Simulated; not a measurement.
**Run report: C2H4NSn (charge −3), single-point calculation**

C2H4NSn, charge −3, computed with RKS revPBE-d4/def2-mTZVPP.

Some settings of this run were made unusual or wrong on purpose. The geometry comes from this level: PBE0-D4/def2-TZVP.

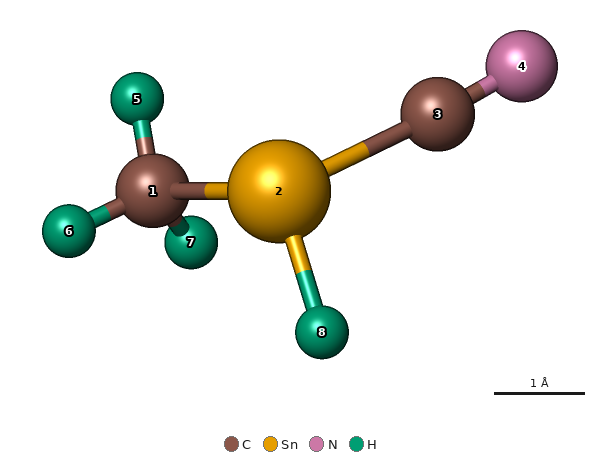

The structure (ball-and-stick view, seen at a tilt; atoms are numbered from 1 in the order of the input). Sticks mark near contacts.

**Input file**
```yaml
crystal:
  periodic: [false, false, false]
  atoms:
    - {symbol: C, position_ang: [-0.724996, 1.044685, -0.407000]}
    - {symbol: Sn, position_ang: [0.050529, -0.304050, 1.071328]}
    - {symbol: C, position_ang: [1.700629, -1.262940, 0.130695]}
    - {symbol: N, position_ang: [2.643478, -1.731165, -0.343004]}
    - {symbol: H, position_ang: [0.044790, 1.764526, -0.679099]}
    - {symbol: H, position_ang: [-1.596696, 1.563986, -0.012202]}
    - {symbol: H, position_ang: [-1.005552, 0.456591, -1.282204]}
    - {symbol: H, position_ang: [-1.020082, -1.588732, 1.465685]}
basis:
  gaussian: {orbitals: def2-mTZVPP}
total_charge: -3
hamiltonian: {xc: {name: revPBE}, dispersion: d4}
scf: {lower_state_search: off}
```

Launch command:
```bash
dft run in.yaml --threads 4 --pin off --events-out ev --progress --plain --max-ram 10444MiB
```

**Log**
```
Functional definition: revPBE
  name "revPBE"
  cite "Zhang & Yang, Phys. Rev. Lett. 80, 890 (1998) doi:10.1103/PhysRevLett.80.890"
  cite "Perdew, Burke & Ernzerhof, Phys. Rev. Lett. 77, 3865 (1996) doi:10.1103/PhysRevLett.77.3865"
  parameter kappa = 1.245
  parameter beta = 0.06672455060314922
  exchange = pbe_x(kappa = kappa, mu = beta*pi^2/3)
  correlation = pbe_c(beta = beta)
these checks for a lower state are left out or cut short: stability, starts, cluster_reference, orbital_swaps, neighbouring_geometries, increment
1131 factors; their error is unknown
mean field evaluation 1: about -9438.7061 eV, gradient 4.7e1 eV
mean field evaluation 2: about -9353.0016 eV, gradient 1.6e2 eV
mean field evaluation 4: about -9446.2538 eV, gradient 2.3e1 eV
mean field evaluation 8: about -9447.6255 eV, gradient 2.9e-1 eV
mean field evaluation 16: about -9447.6103 eV, gradient 8.1e-3 eV
mean field -9447.61032017 eV, -347.1932754460 hartree, gradient 4.8e-6 eV, S^2 0.000000; 0 other end points of the search recorded, 0 dependent functions left out
reference -9447.61036816 eV, -347.1932772096 hartree; 24, 24 occupied and 94, 94 virtual orbitals, 1131 factors
Total energy: -9448.41317678 eV, -347.2227798821 hartree
Checks for a lower state left out: stability, starts, cluster_reference, orbital_swaps, neighbouring_geometries, increment
```

**What the run reported**

| quantity | value |
| --- | --- |
| outcome | converged |
| total energy | −9448.4132 eV |
| mean-field energy | −9447.6104 eV |
| dispersion energy | −0.8028 eV |
| hardware | 4 threads of Intel Xeon @ 2.80GHz, 23 GiB of memory available, shared host |
| wall time | 0.55 s (CPU time 1.6 s) |
| peak memory | 0.15 GiB |

A setting was made wrong on purpose: charge. The program still converged; that alone doesn't make its numbers results for the intended system.
